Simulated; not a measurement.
## Run report: ZrO₂, single-point calculation

System: ZrO₂ (Pca2₁, 12 atoms in the cell).
Method: DFT r2SCAN, scalar-relativistic, plane waves, PAW, no spin polarisation.

The structure derives from an entry of the Crystallography Open Database. Figures and captions count atoms from 1; the log counts them from 0 in places.

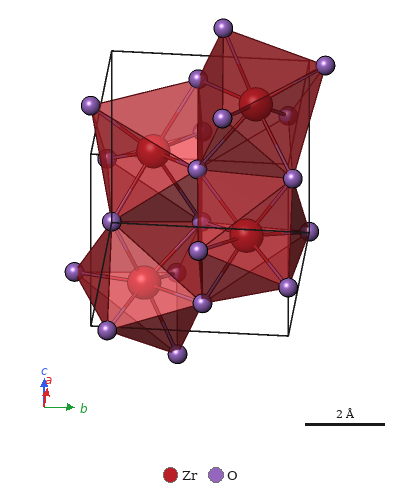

Fig. 1: The input geometry (polyhedral view of the cell of the calculation, seen at an oblique angle; polyhedra are completed across the faces of the cell). An atom can appear more than once, as a periodic image.

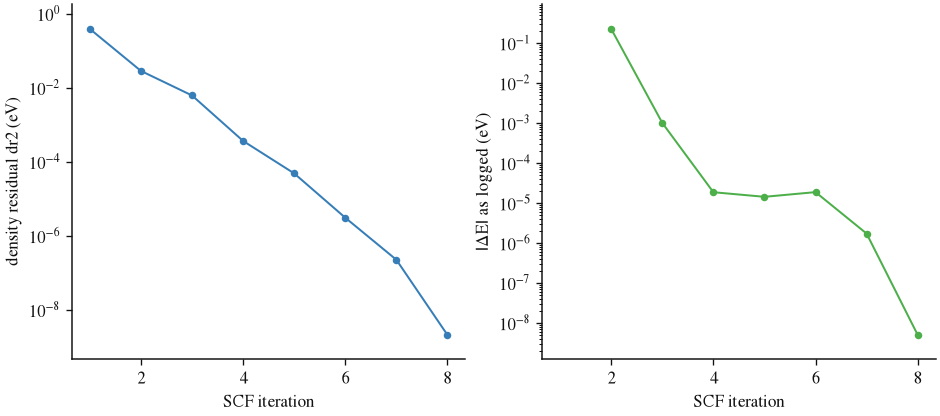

Fig. 2: Convergence of the self-consistent field: density residual dr2 and size of the energy change against the SCF iteration. The residual falls at every step.

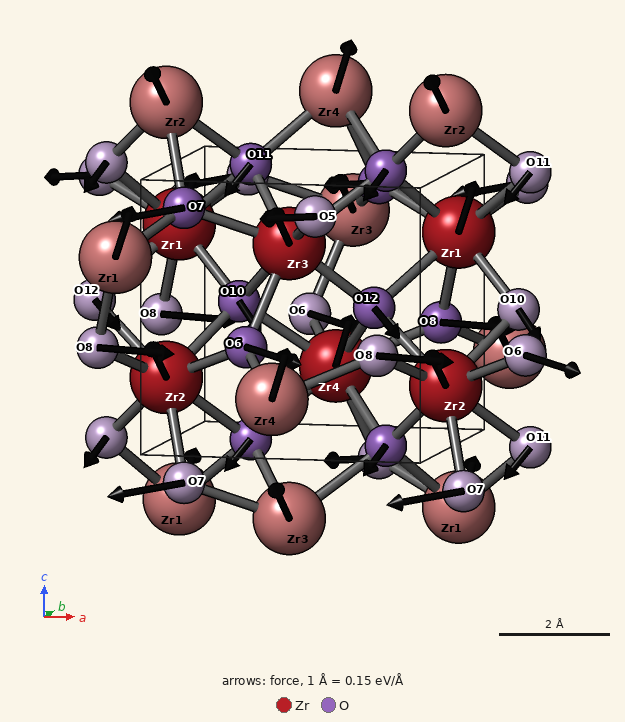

Fig. 3: Forces on the atoms as black arrows (ball-and-stick view of the cell of the calculation, seen slightly off an axis; neighbours outside the cell are drawn fainter; atoms are numbered from 1 in the order of the input). The largest act on O5, O6, O7, O8 (0.23 eV/Å); all 4 Zr atoms (0.23 eV/Å); O9, O10, O11, O12 (0.12 eV/Å). The geometry is not a stationary point of this energy.

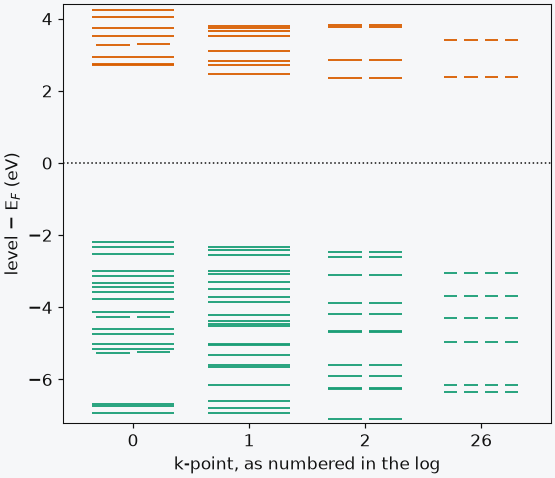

Fig. 4: Kohn–Sham levels near the Fermi level (dotted) at the few k-points that the log prints; levels within 0.02 eV of each other stand side by side. Among these points the highest filled and lowest empty levels are 4.56 eV apart; the gap on the full mesh, 4.40 eV, has an edge at a point that isn't printed.

The input and output of the run follow.

Input
```yaml
crystal:
  lattice:
    - [5.26, 0.0, 0.0]
    - [0.0, 5.068, 0.0]
    - [0.0, 0.0, 5.077]
  atoms:
    - { symbol: Zr, position: [0.97, 0.733, 0.75] }
    - { symbol: Zr, position: [0.03, 0.267, 0.25] }
    - { symbol: Zr, position: [0.47, 0.267, 0.75] }
    - { symbol: Zr, position: [0.53, 0.733, 0.25] }
    - { symbol: O, position: [0.639, 0.932, 0.894] }
    - { symbol: O, position: [0.361, 0.068, 0.394] }
    - { symbol: O, position: [0.139, 0.068, 0.894] }
    - { symbol: O, position: [0.861, 0.932, 0.394] }
    - { symbol: O, position: [0.771, 0.463, 0.0] }
    - { symbol: O, position: [0.229, 0.537, 0.5] }
    - { symbol: O, position: [0.271, 0.537, 0.0] }
    - { symbol: O, position: [0.729, 0.463, 0.5] }
basis:
  ecutwfc: 500
kpoints:
  mp_grid: { grid: [4, 4, 4] }
hamiltonian:
  xc: r2scan
scf:
  occupations: { method: gaussian, width: 0.1 }
output:
  forces: true
  stress: true
  eigenvalues: true
```

Run as:
```bash
dft run input.yaml --threads 2 --pin off --max-ram 5120MiB --backend cpu --events-out ev --progress --plain --runs-dir out
```

Log
```
Engine: dft, x86_64-unknown-linux-gnu
Pseudopotentials: kind: paw
Pseudopotential: Zr, paw, valence charge 12, recommended cutoff 500 eV (meta_gga), Zr.paw
Pseudopotential: O, paw, valence charge 6, recommended cutoff 500 eV (meta_gga), O.paw
Functional definition: r2SCAN
  parameter k0 = 0.174
  parameter k1 = 0.065
  parameter a1 = 4.9479
  exchange = r2scan_x(k0 = k0, k1 = k1, a1 = a1)
  correlation = r2scan_c
Crystal: 12 atoms, lattice volume = 135.341 Å³
Basis set: ecut = 500 eV, 3447 PW (Γ), exchange–correlation on 160×160×160 points (64 copies of the dense FFT grid, shifted against one another)
Bands: 60, of which v1, the nominal top of the filled ones, is band 48 counted from 1 (47 counted from 0)
Symmetry: 4 space group operations
Space group: Pca21 (ITA 29), of the structure as read, at distance tolerance 5.1e-5 Å
k-points: 27 of 64 (time reversal used)
Non-local potential: Zr, projectors of the file, l = 0: 3, l = 1: 2, l = 2: 2, l = 3: 2
Non-local potential: O, projectors of the file, l = 0: 2, l = 1: 2, l = 2: 1
PAW form: soft (Blöchl's): semilocal exchange-correlation on the pseudo side does not see the compensation charge
PAW frozen core: Zr, regenerated for the run's functional (the file was generated under x = pbe(κ = 0.804, μ = 0.2195149727645171), c = pbe(β = 0.06672455060314922))
PAW frozen core: O, regenerated for the run's functional (the file was generated under x = pbe(κ = 0.804, μ = 0.2195149727645171), c = pbe(β = 0.06672455060314922))
PAW one-centre angular grid: Zr, 590 points (default); XC on 160 Gauss nodes
PAW one-centre angular grid: O, 302 points (default); XC on 160 Gauss nodes
Initial density: superposition of atomic densities (neutral atoms: chi_scale 0, normalization atom), corrected by the library's trained network
Initial wavefunctions: pseudopotential atomic-orbital guess
Functional: x = r2scan, c = r2scan; τ floored in thin density (d = 2e-4 eV/Å³)
SCF iter   1: F=—  HF=-21352.461258 eV  |F-HF|=—  |Δ(HF+E_count)|=         —  Δρ=1.53e-2  dr2=3.84e-1  dr2_τ=7.61e-1  ethr=1.77e-3  ⟨swp⟩=5.7  Hψ=5953  notcnv=0
preconditioner: auto → Resta (q_TF=auto, 2.577 Å⁻¹)  ε∞=3.8  [insulator: Δε(μ)=4.768 eV  Ē_g=17.813 eV  σ=0.100 eV  W_gap=1.00  n_scr=32 (ndim 8)  ℏωp=29.9 eV  f_vac=0.004  D(μ)=0.00/eV (n_scr^D=0)  ε∞_Penn≈3.8]
SCF iter   2: F=—  HF=-21352.685635 eV  |F-HF|=—  |Δ(HF+E_count)|=   2.24e-1  Δρ=6.85e-3  dr2=2.82e-2  dr2_τ=1.43e-2  ethr=4.00e-4  ⟨swp⟩=2.0  Hψ=2844  notcnv=0  defer=148
SCF iter   3: F=—  HF=-21352.684635 eV  |F-HF|=—  |Δ(HF+E_count)|=   9.99e-4  Δρ=2.94e-3  dr2=6.13e-3  dr2_τ=8.33e-4  ethr=2.94e-5  ⟨swp⟩=2.1  Hψ=2771  notcnv=0  defer=94
automatic band count: iteration 3 solves 58 bands in place of 60: the levels show a gap, and the empty bands left out lie too high to hold charge; the band table lists the bands solved (type scf.n_extra_bands for more)
SCF iter   4: F=—  HF=-21352.684654 eV  |F-HF|=—  |Δ(HF+E_count)|=   1.85e-5  Δρ=6.58e-4  dr2=3.62e-4  dr2_τ=8.00e-5  ethr=6.38e-6  ⟨swp⟩=2.6  Hψ=2664  notcnv=0  defer=94
SCF iter   5: F=—  HF=-21352.684668 eV  |F-HF|=—  |Δ(HF+E_count)|=   1.42e-5  Δρ=2.11e-4  dr2=4.81e-5  dr2_τ=9.01e-6  ethr=3.78e-7  ⟨swp⟩=2.0  Hψ=2336  notcnv=0  defer=94
SCF iter   6: F=—  HF=-21352.684686 eV  |F-HF|=—  |Δ(HF+E_count)|=   1.86e-5  Δρ=5.20e-5  dr2=3.06e-6  dr2_τ=3.05e-7  ethr=5.01e-8  ⟨swp⟩=2.0  Hψ=2119  notcnv=0  defer=94
SCF iter   7: F=—  HF=-21352.684688 eV  |F-HF|=—  |Δ(HF+E_count)|=   1.71e-6  Δρ=1.29e-5  dr2=2.24e-7  dr2_τ=1.64e-8  ethr=3.19e-9  ⟨swp⟩=2.1  Hψ=2613  notcnv=0  defer=94
SCF iter   8: F=-21352.684688 eV  HF=-21352.684688 eV  |F-HF|=5.38e-10  |Δ(HF+E_count)|=   5.01e-9  Δρ=1.25e-6  dr2=2.09e-9  dr2_τ=3.75e-10  ethr=1.04e-10  ⟨swp⟩=10.6  Hψ=6209  notcnv=0
SCF 1 converged in 8 iterations: F = -21352.684688 eV  dr2 = 2.09e-9
  greatest PAW one-centre occupation: 0.991 electrons in one spin orbital (limit 2), on the Zr atom at site 3 (counted from 0), in its partial waves of l = 1
SCF converged after 8 iterations
Free energy (F): -21352.684688 eV
Harris-Foulkes:  -21352.684688 eV  (|F-HF|=5.38e-10)
Internal energy: -21352.684688 eV  (E = F + TS)
E sigma→0 (E₀):  -21352.684688 eV
Fermi energy:    13.159282 eV
--- Per-component energies (eV) ---
  E_band       = -375.034196
  E_kinetic    = 2759.081249
  E_local      = -4730.879968  (includes V_loc(G=0)·N_el)
  E_nonlocal   = 678.405215
  E_hartree    = 1566.056626
  E_xc         = -1222.448273
  E_vxc        = -1705.758702  (∫ρ·V_xc dr)
  E_paw        = -13158.718556  (= ΣΔE_a)
  E_vpaw       = -611.743391  (= ΣTr[D̂ρ^β])
  E_aug_tail   = 0.008101  (compensation charges beyond the density's cutoff)
  E_vtau       = 103.738912  (kinetic-family band-sum trace: ∫τ·v_τ [+ j·A + Jᵃ·Aᵃ] dr)
  E_ewald      = -7243.274588
  E_core_change = -0.914494  (= ΣΔE_core)
  E_smearing   = -0.000000  (= −TS)
  E_closure    = -0.000000  (closes the sum)
  Σ components = -21352.684688   (vs F -21352.684688, Δ=0.00e0)
--- Forces (eV/Å), atoms counted from 1 ---
  atom   1  Zr     0.00136771     0.19407534     0.11903268
  atom   2  Zr    -0.00136771    -0.19407534     0.11903268
  atom   3  Zr     0.00136771    -0.19407534     0.11903268
  atom   4  Zr    -0.00136771     0.19407534     0.11903268
  atom   5  O     -0.18795639     0.12901632    -0.02868783
  atom   6  O      0.18795639    -0.12901632    -0.02868783
  atom   7  O     -0.18795639    -0.12901632    -0.02868783
  atom   8  O      0.18795639     0.12901632    -0.02868783
  atom   9  O     -0.07001810     0.02439593    -0.09034969
  atom  10  O      0.07001810    -0.02439593    -0.09034969
  atom  11  O     -0.07001810    -0.02439593    -0.09034969
  atom  12  O      0.07001810     0.02439593    -0.09034969
  max |Σ_I F_I| component: 1.94e-5 eV/Å
--- Stress (GPa, compression-positive) ---
        3.002532       0.000000       0.000000
        0.000000       1.700238       0.000000
        0.000000       0.000000       2.894281
  P = ⅓ Tr σ = 2.5324 GPa (25.324 kbar)
--- Band table (eV; the first three rows and the last of 27) ---
  k-point 0: bands = ["-38.1310", "-38.0662", "-38.0646", "-38.0609", "-16.0848", "-16.0776", "-16.0592", "-15.6068", "-15.5186", "-15.4843", "-15.4752", "-15.4489", "-15.4253", "-15.2956", "-15.2789", "-15.2700", "-7.8054", "-6.7182", "-6.5966", "-6.5717", "-5.7681", "-5.7252", "-5.6926", "-5.4886", "5.6799", "5.7919", "5.8986", "6.2228", "6.4174", "6.4667", "7.9016", "7.9142", "8.0155", "8.1397", "8.4251", "8.5532", "8.8926", "8.8966", "9.0266", "9.3927", "9.5756", "9.7315", "9.8360", "10.0277", "10.1657", "10.6478", "10.8189", "10.9596", "15.8813", "15.9086", "16.1034", "16.4321", "16.4472", "16.6767", "16.8984", "17.1988", "17.4097", "17.8337"]
  k-point 1: bands = ["-38.1208", "-38.0712", "-38.0659", "-38.0648", "-16.0044", "-16.0020", "-15.9944", "-15.6907", "-15.5578", "-15.5019", "-15.4860", "-15.4645", "-15.3986", "-15.3611", "-15.3211", "-15.3030", "-7.5286", "-6.6855", "-6.5995", "-6.5264", "-5.9118", "-5.7586", "-5.7069", "-5.6093", "5.7990", "5.9507", "6.2396", "6.3675", "6.5707", "7.0032", "7.4920", "7.5695", "7.8281", "8.1264", "8.1475", "8.6522", "8.7049", "8.7694", "8.9483", "9.2942", "9.4375", "9.6713", "9.8605", "10.0806", "10.1738", "10.5980", "10.7404", "10.8281", "15.6259", "15.8883", "15.9762", "16.2734", "16.6802", "16.8176", "16.8962", "16.9443", "17.7029", "18.0130"]
  k-point 2: bands = ["-38.0960", "-38.0960", "-38.0653", "-38.0653", "-15.8612", "-15.8612", "-15.8527", "-15.8527", "-15.6592", "-15.6592", "-15.4729", "-15.4729", "-15.3736", "-15.3736", "-15.3530", "-15.3530", "-6.8987", "-6.8987", "-6.6271", "-6.6271", "-5.8822", "-5.8822", "-5.7359", "-5.7359", "6.0723", "6.0723", "6.8852", "6.8852", "6.9187", "6.9187", "7.2508", "7.2508", "7.5523", "7.5523", "8.4626", "8.4626", "8.4945", "8.4945", "8.9865", "8.9865", "9.2665", "9.2665", "10.0516", "10.0516", "10.5605", "10.5605", "10.6949", "10.6949", "15.5198", "15.5198", "16.0198", "16.0198", "16.9171", "16.9171", "16.9788", "16.9788", "17.9859", "17.9859"]
  k-point 26: bands = ["-38.0805", "-38.0805", "-38.0805", "-38.0805", "-16.0441", "-16.0441", "-16.0441", "-16.0441", "-15.3873", "-15.3873", "-15.3873", "-15.3873", "-15.3366", "-15.3366", "-15.3366", "-15.3366", "-6.9498", "-6.9498", "-6.9498", "-6.9498", "-5.6335", "-5.6335", "-5.6335", "-5.6335", "6.8014", "6.8014", "6.8014", "6.8014", "7.0072", "7.0072", "7.0072", "7.0072", "8.1889", "8.1889", "8.1889", "8.1889", "8.8704", "8.8704", "8.8704", "8.8704", "9.4732", "9.4732", "9.4732", "9.4732", "10.1122", "10.1122", "10.1122", "10.1122", "15.5513", "15.5513", "15.5513", "15.5514", "16.5676", "16.5676", "16.5676", "16.5676", "17.6134", "17.6134"]
```

Results in brief

```tsv
quantity	value
outcome	converged
space group (tolerance 0.01 Å)	Pca2₁ (29)
electrons treated	96
free energy	−21352.6847 eV
Fermi energy	13.159 eV
gap on the k-point mesh	4.40 eV
pressure	2.53 GPa
largest force (length of the vector)	0.230 eV/Å
hardware	2 threads of Intel Xeon (Sapphire Rapids), 32 GiB of memory available, shared host
wall time	13 s (CPU time 25 s)
peak memory	0.75 GiB
```
